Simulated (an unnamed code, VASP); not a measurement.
**Pd (Palladium): VASP beside the unnamed code**

Wanted: the spread between two codes on one cell, functional and k mesh. The cell comes out of the VASP series on this material, whose earlier steps may have relaxed, scaled or displaced it; both programs get it as it stands.

Main program and level: unnamed code; plane waves, with VASP 6.6.1 beside it; single point at LDA.

## 1. The structure

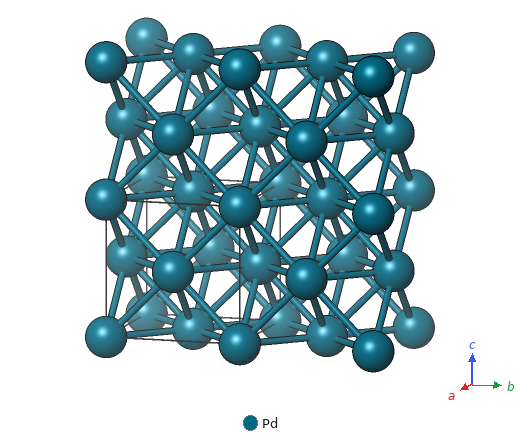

The cell as given, slightly off an axis (palladium blue). 1×2×2 cells are drawn. This picture shows the conventional cell, with its axes. Some periodic images of atoms are drawn too.

## 2. The unnamed code: single point, LDA

The unnamed code runs on its default PAW (the set named soft_2) files.

A single point gives forces, pressure and levels at one fixed geometry, so differences don't come from the geometry; what else differs is listed under the comparison.

input.yaml

```yaml
crystal:
  lattice:
    - [0.0, 1.9187192805, 1.9187192805]
    - [1.9187192805, 0.0, 1.9187192805]
    - [1.9187192805, 1.9187192805, 0.0]
  atoms:
    - { symbol: Pd, position: [0.0, 0.0, 0.0] }
hamiltonian:
  xc: lda
  pseudopotentials: { kind: paw }
kpoints:
  mp_grid: { grid: [15, 15, 15] }
scf:
  occupations: { method: tetrahedron }
output:
  forces: true
  stress: true
  write_density: true
  write_potential: true
  elf: true
  volumetric_format: npy
```

The run is started by

```bash
$ dft run input.yaml --threads 2 --pin off --max-ram 4608MiB --backend cpu --events-out ev --progress --plain --runs-dir out
```

Numbers of over 12 decimals in the logs are rounded to 6 here.

The log of the run:

```text
Warning: output.forces, output.stress, relax.cell or npt_langevin: where a Kohn–Sham band that disperses or a degenerate level is filled in part under the method tetrahedron, the forces or the stress that this run publishes need not agree with its energy (scf.occupations.method in the input reference, under Limitations); prefer a smearing scheme for the forces or the stress
Engine: dft, aarch64-unknown-linux-gnu
Pseudopotentials: kind: paw
Pseudopotential: Pd, paw, valence charge 18, recommended cutoff 420 eV (normal), Pd.paw
Functional definition: SPW92
  exchange = slater_x
  correlation = pw_c
Crystal: 1 atoms, lattice volume = 14.127 Å³
Basis set: ecut = 420 eV, 283 PW (Γ)
Bands: 13, of which v1, the nominal top of the filled ones, is band 9 counted from 1 (8 counted from 0)
Symmetry: 48 space group operations
Space group: Fm-3m (ITA 225), of the structure as read, at distance tolerance 2.4e-5 Å
k-points: 120 of 3375
Non-local potential: Pd, projectors of the file, l = 0: 2, l = 1: 2, l = 2: 2, l = 3: 1
PAW form: soft (Blöchl's): semilocal exchange-correlation on the pseudo side does not see the compensation charge
PAW frozen core: Pd, regenerated for the run's functional, and the local potential with it (the file was generated under x = pbe(κ = 0.804, μ = 0.219515), c = pbe(β = 0.066725))
PAW one-centre angular grid: Pd, 590 points (default); XC on 64 Gauss nodes
Initial density: superposition of atomic densities (neutral atoms: chi_scale 0, normalization atom), corrected by the library's trained network
Initial wavefunctions: pseudopotential atomic-orbital guess
Functional: x = slater, c = lda
SCF iter   1: F=—  HF=-6844.588480 eV  |F-HF|=—  |Δ(HF+E_count)|=         —  Δρ=1.17e-2  dr2=1.41e-2  ethr=1.77e-3  ⟨swp⟩=5.9  Hψ=8905  notcnv=0
preconditioner: auto → none  [metal: no gap  n_scr=8 (ndim 8)  ℏωp=31.2 eV  f_vac=0.000  sad-step TF]
SCF iter   2: F=—  HF=-6844.585014 eV  |F-HF|=—  |Δ(HF+E_count)|=   3.47e-3  Δρ=3.78e-3  dr2=8.91e-4  ethr=7.85e-5  ⟨swp⟩=2.4  Hψ=3206  notcnv=0  defer=3
SCF iter   3: F=—  HF=-6844.584723 eV  |F-HF|=—  |Δ(HF+E_count)|=   2.90e-4  Δρ=9.66e-4  dr2=2.83e-5  ethr=4.95e-6  ⟨swp⟩=2.4  Hψ=2554  notcnv=0  defer=3
SCF iter   4: F=—  HF=-6844.584716 eV  |F-HF|=—  |Δ(HF+E_count)|=   7.07e-6  Δρ=6.98e-5  dr2=3.80e-7  ethr=1.57e-7  ⟨swp⟩=2.9  Hψ=2787  notcnv=0  defer=3
SCF iter   5: F=-6844.584717 eV  HF=-6844.584717 eV  |F-HF|=1.30e-9  |Δ(HF+E_count)|=   9.66e-7  Δρ=5.83e-6  dr2=1.54e-9  ethr=5.56e-10  ⟨swp⟩=7.0  Hψ=7880  notcnv=0
SCF 1 converged in 5 iterations: F = -6844.584717 eV  dr2 = 1.54e-9
  greatest PAW one-centre occupation: 0.998 electrons in one spin orbital (limit 2), on the Pd atom at site 0 (counted from 0), in its partial waves of l = 0
SCF converged after 5 iterations
Stability not checked: this state was not tested for a lower state beside it, because cold or Methfessel-Paxton smearing, or corrected tetrahedra, fill the levels in a way that the test cannot read (fill_not_monotonic; see scf.lower_state_search)
Free energy (F): -6844.584717 eV
Harris-Foulkes:  -6844.584717 eV  (|F-HF|=1.30e-9)
Internal energy: -6844.584672 eV  (E = F + TS)
E sigma→0 (E₀):  -6844.584717 eV
Entropy (-TS):   -0.000045 eV (-0.045 meV/atom)
Fermi energy:    20.622278 eV
--- Per-component energies (eV) ---
  E_band       = -123.919954
  E_kinetic    = 514.411256
  E_local      = -1691.529073  (includes V_loc(G=0)·N_el)
  E_nonlocal   = 222.754572
  E_hartree    = 687.115857
  E_xc         = -168.216173
  E_vxc        = -212.032965  (∫ρ·V_xc dr)
  E_paw        = -3622.707788  (= ΣΔE_a)
  E_vpaw       = -331.756144  (= ΣTr[D̂ρ^β])
  E_aug_tail   = 0.000187  (compensation charges beyond the density's cutoff)
  E_ewald      = -2787.094244
  E_core_change = 0.680734  (= ΣΔE_core)
  E_smearing   = -0.000045  (= −TS)
  E_closure    = 0.000000  (closes the sum)
  Σ components = -6844.584717   (vs F -6844.584717, Δ=0.00e0)
--- Forces (eV/Å), atoms counted from 1 ---
  atom   1  Pd    -0.00000000     0.00000000    -0.00000000
  max |Σ_I F_I| component: 1.03e-32 eV/Å
--- Stress (GPa, compression-positive) ---
        0.246373       0.000000       0.000000
        0.000000       0.246373       0.000000
       -0.000000       0.000000       0.246373
  P = ⅓ Tr σ = 0.2464 GPa (2.464 kbar)
--- Band table (eV; the first three rows and the last of 120) ---
  k-point 0: bands = [... 5 lower, 17.5681, 17.5681, 17.5681, 19.3319, 19.3319, 37.6291, 42.5077, 42.5077]
  k-point 1: bands = [... 5 lower, 17.5059, 17.6281, 17.6281, 19.3024, 19.3024, 37.8223, 41.5378, 42.7158]
  k-point 2: bands = [... 5 lower, 17.3661, 17.7733, 17.7733, 19.2535, 19.2535, 38.2085, 39.6868, 43.3035]
  k-point 119: bands = [... 5 lower, 16.7418, 17.2259, 19.2294, 20.9076, 29.3661, 29.4202, 31.5112, 33.0687]
```

The job ended after 1.4 s (2 threads of Arm Neoverse N1, shared host; peak memory 0.26 GiB).

The run ends at a pressure of 0.25 GPa.

## 3. VASP: single point, LDA

The same cell, functional (in two slightly different forms), mesh and smearing now go to VASP, with its own data sets and cutoff.

Lines of VASP's logs that name or quote its potential files are left out.

INCAR

```
SYSTEM = Pd
PREC = Accurate
ENCUT = 400
EDIFF = 1E-06
NELM = 100
ISMEAR = -5
SIGMA = 0.2
LREAL = .FALSE.
ALGO = Normal
GGA = CA
NBANDS = 16
LASPH = .TRUE.
LORBIT = 11
LWAVE = .FALSE.
LCHARG = .FALSE.
KPAR = 2
NEDOS = 2001
```

POSCAR

```
Pd
1.0
    0.0000000000      1.9187192805      1.9187192805
    1.9187192805      0.0000000000      1.9187192805
    1.9187192805      1.9187192805      0.0000000000
Pd
1
Direct
    0.0000000000      0.0000000000      0.0000000000
```

KPOINTS

```
Automatic mesh
0
Gamma
15 15 15
0 0 0
```

The projector-augmented-wave data sets are Pd (LDA family, release 64).

The run is started by

```bash
$ mpirun -np 2 vasp_std
```

The log of the run:

```text
[banner, memory and clock lines left out]
running    2 mpi-ranks, on    1 nodes
 distrk:  each k-point on    1 cores,    2 groups
 distr:  one band on    1 cores,    1 groups

 POSCAR found type information on POSCAR Pd
 POSCAR found :  1 types and       1 ions
 LDA part: xc-table for (Slater(with rela. corr.)+CA(PZ))
 , standard interpolation
 POSCAR, INCAR and KPOINTS ok, starting setup
 FFT: planning ... GRIDC
 FFT: planning ... GRID_SOFT
 FFT: planning ... GRID
 WAVECAR not read
 entering main loop
       N       E                     dE             d eps       ncg     rms          rms(c)
DAV:   1     0.382076238110E+02    0.38208E+02   -0.39326E+03  3920   0.468E+02
DAV:   2    -0.617322877465E+01   -0.44381E+02   -0.42590E+02  5184   0.136E+02
DAV:   3    -0.684499541186E+01   -0.67177E+00   -0.67141E+00  4832   0.166E+01
DAV:   4    -0.684639946328E+01   -0.14041E-02   -0.14037E-02  4880   0.815E-01
DAV:   5    -0.684640551331E+01   -0.60500E-05   -0.60400E-05  4808   0.458E-02    0.918E+00
DAV:   6    -0.651735690634E+01    0.32905E+00   -0.11689E+00  5536   0.636E+00    0.431E+00
DAV:   7    -0.650081088147E+01    0.16546E-01   -0.16660E-02  5320   0.688E-01    0.221E+00
DAV:   8    -0.649514530313E+01    0.56656E-02   -0.14349E-03  5576   0.260E-01    0.127E-01
DAV:   9    -0.649512478248E+01    0.20521E-04   -0.36620E-05  4312   0.397E-02    0.124E-02
DAV:  10    -0.649512757667E+01   -0.27942E-05   -0.14302E-06  5536   0.712E-03    0.836E-03
DAV:  11    -0.649512733981E+01    0.23686E-06   -0.31949E-08  3456   0.127E-03
   1 F= -.64951273E+01 E0= -.64951273E+01  d E =0.000000E+00
|                                                                             |
|           W    W    AA    RRRRR   N    N  II  N    N   GGGG   !!!           |
|           W    W   A  A   R    R  NN   N  II  NN   N  G    G  !!!           |
|           W    W  A    A  R    R  N N  N  II  N N  N  G       !!!           |
|           W WW W  AAAAAA  RRRRR   N  N N  II  N  N N  G  GGG   !            |
|           WW  WW  A    A  R   R   N   NN  II  N   NN  G    G                |
|           W    W  A    A  R    R  N    N  II  N    N   GGGG   !!!           |
|                                                                             |
|     Tetrahedron method does not include variations of the Fermi             |
|     occupations, so forces and stress will be inaccurate. We suggest        |
|     using a different smearing scheme ISMEAR = 1 or 2 for metals in         |
|     relaxations.                                                            |
|                                                                             |
```

Parts of OUTCAR (step 3):

```text
ion  position               nearest neighbor table
   1  0.000  0.000  0.000-

  LATTYP: Found a face centered cubic cell.
 ALAT       =     3.8374385610

 Subroutine GETGRP returns: Found 48 space group operations
 (whereof 48 operations were pure point group operations)

The static configuration has the point symmetry O_h .

 Found    120 irreducible k-points:

   k-points           NKPTS =    120   k-points in BZ     NKDIM =    120   number of bands    NBANDS=     16

   dimension x,y,z NGX =    18 NGY =   18 NGZ =   18
   dimension x,y,z NGXF=    36 NGYF=   36 NGZF=   36

   ENCUT  =  400.0 eV  29.40 Ry    5.42 a.u.   4.42  4.42  4.42*2*pi/ulx,y,z

   NELECT =      10.0000    total number of electrons

 k-points in reciprocal lattice and weights: Automatic mesh
   0.00000000  0.00000000  0.00000000       0.000
   0.06666667  0.00000000  0.00000000       0.002
   0.13333333  0.00000000  0.00000000       0.002
   0.20000000  0.00000000  0.00000000       0.002
   0.26666667  0.00000000  0.00000000       0.002
   0.33333333  0.00000000  0.00000000       0.002
   0.40000000  0.00000000  0.00000000       0.002
   0.46666667  0.00000000  0.00000000       0.002
   0.06666667  0.06666667  0.00000000       0.002
[...]
-0.33333333  0.46666667  0.20000000       0.007
  -0.26666667  0.46666667  0.20000000       0.007

 average (electrostatic) potential at core
       1 -70.2120

 E-fermi :  10.3307

 k-point     1 :       0.0000    0.0000    0.0000
  band No.  band energies     occupation
    ...
      2       7.2751      2.00000
      3       7.2751      2.00000
      4       7.2751      2.00000
      5       9.0423      2.00000
      6       9.0423      2.00000
      7      27.4876      0.00000
      8      32.4569      0.00000
      9      32.4569      0.00000
     10      32.4569      0.00000
     11      35.9727      0.00000
    ...

 k-point     2 :       0.0667    0.0000    0.0000
  band No.  band energies     occupation
    ...
      2       7.2128      2.00000
      3       7.3350      2.00000
      4       7.3350      2.00000
      5       9.0124      2.00000
      6       9.0124      2.00000
      7      27.6820      0.00000
      8      31.4376      0.00000
      9      32.6647      0.00000
     10      32.6647      0.00000
     11      35.9968      0.00000
    ...

 k-point     3 :       0.1333    0.0000    0.0000
  band No.  band energies     occupation
    ...
      2       7.0729      2.00000
      3       7.4803      2.00000
      4       7.4803      2.00000
      5       8.9630      2.00000
      6       8.9630      2.00000
      7      28.0624      0.00000
      8      29.5377      0.00000
      9      33.2444      0.00000
     10      33.2444      0.00000
     11      36.0062      0.00000
    ...

  Total        0.0063680      0.0063680      0.0063680     -0.0000000      0.0000000      0.0000000
  in kB        0.7221823      0.7221823      0.7221823     -0.0000000      0.0000000      0.0000000
  external PRESSURE =       0.7221823 kB  Pullay stress =       0.0000000 kB

  energy-cutoff  :      400.00
  volume of cell :       14.13
      direct lattice vectors                 reciprocal lattice vectors
     0.000000000  1.918719280  1.918719280    -0.260590491  0.260590491  0.260590491
     1.918719280  0.000000000  1.918719280     0.260590491 -0.260590491  0.260590491
     1.918719280  1.918719280  0.000000000     0.260590491  0.260590491 -0.260590491

 POSITION                                       TOTAL-FORCE (eV/Angst)
 -----------------------------------------------------------------------------------
      0.00000      0.00000      0.00000         0.000000      0.000000     -0.000000
 -----------------------------------------------------------------------------------
    total drift:                                0.000000     -0.000000     -0.000000

  FREE ENERGIE OF THE ION-ELECTRON SYSTEM (eV)
  ---------------------------------------------------
  free  energy   TOTEN  =        -6.4951273398 eV

  energy  without entropy=       -6.4951273398  energy(sigma->0) =       -6.49512734

 total charge
# of ion       s       p       d       tot
------------------------------------------
    1        0.514   0.531   8.490   9.534

[... 3 further parts left out ...]
```

The run ends at a pressure of 0.07 GPa.

## 4. Side by side

Known differences besides the PAW data sets themselves: the two LDA forms differ slightly; the data sets hold 18 valence electrons in the unnamed code (default PAW (the set named soft_2) files) and 10 in VASP; the cutoff is 420 eV in the unnamed code and 400 eV in VASP; the unnamed code makes its cores anew for this functional, VASP keeps those of its LDA data sets. Total energies have different zeros and are not compared.

The two programs side by side:

```csv
quantity,unnamed code,VASP,difference
pressure (GPa),0.25,0.07,+0.17
```

## 5. Further runs

An all-electron run, which needs no data sets, serves as referee.

```csv
run,difference in pressure (GPa)
as above,0.17
The unnamed code's all-electron LAPW method,0.16
```

The further unnamed-code run took 11 s on 2 threads of Arm Neoverse N1, shared host.

## 6. Results

| Quantity | Value |
| --- | --- |
| difference in pressure (single point, LDA) | 0.17 GPa |

**Reading.** The difference in pressure is 0.17 GPa (single point, LDA), within the 1 GPa picked in this series as the mark of a large difference. For single point, LDA: no further run halves the difference in pressure; only the unnamed code's side was varied. The all-electron run, which needs no data set, lies 0.16 GPa from VASP and 0.012 GPa from the unnamed code's PAW result, so it sides with the unnamed code. Differences of this kind measure data sets and numerical settings, not the functional's error against experiment.

[Lines on the potential files, build, host, timing and source positions are cut from VASP's logs without a mark.]

[Logs are printed without paths, hosts, clocks, repeated set-up lines and the standing remarks that a program may print on its own settings, such as how far it seeks lower states.]

[Hosts, paths, dates, database ids (printed as entryN), source tags and the programs' standing remarks are cut or masked in the printed files.]
